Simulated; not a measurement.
# Heat capacity of MgO from its phonons

Periclase (MgO), cubic, space group Fm3̄m (No. 225), a = 4.161 Å. The phonons behind the curve were computed with LDA by density-functional perturbation theory on 4 × 4 × 4 wavevectors (a plane-wave cutoff of 420 eV and 8 × 8 × 8 k-points), at the computed lattice constants.

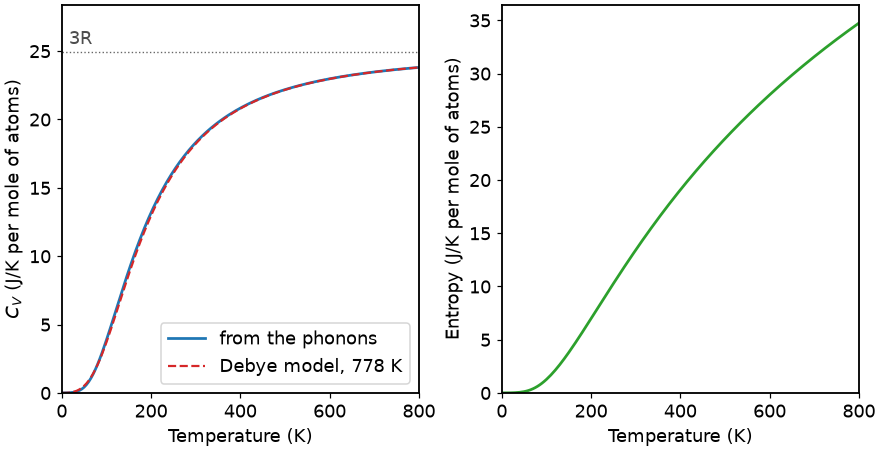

At 300 K the heat capacity is 18.3 J/K per mole of atoms, 73 % of the classical 3R = 24.9. It passes half of the classical value at 190 K. The highest phonon frequency is 714 cm⁻¹, which corresponds to 1028 K: far below that temperature the stiffest modes are hardly excited. The dashed line is a Debye model with 778 K, taken from the second moment of the spectrum. It departs most near 145 K, where it is 0.3 J/K lower than the sum over the computed modes. The vibrational entropy at 300 K is 13.4 J/K per mole of atoms. All of this is harmonic, at constant volume.

Cost of the run (DFPT phonons, LDA, MgO, 2 atoms, k-mesh 8×8×8, cutoff 420 eV, q-mesh 4×4×4): 17 s of wall time on 4 threads of Arm Neoverse V2, shared host.
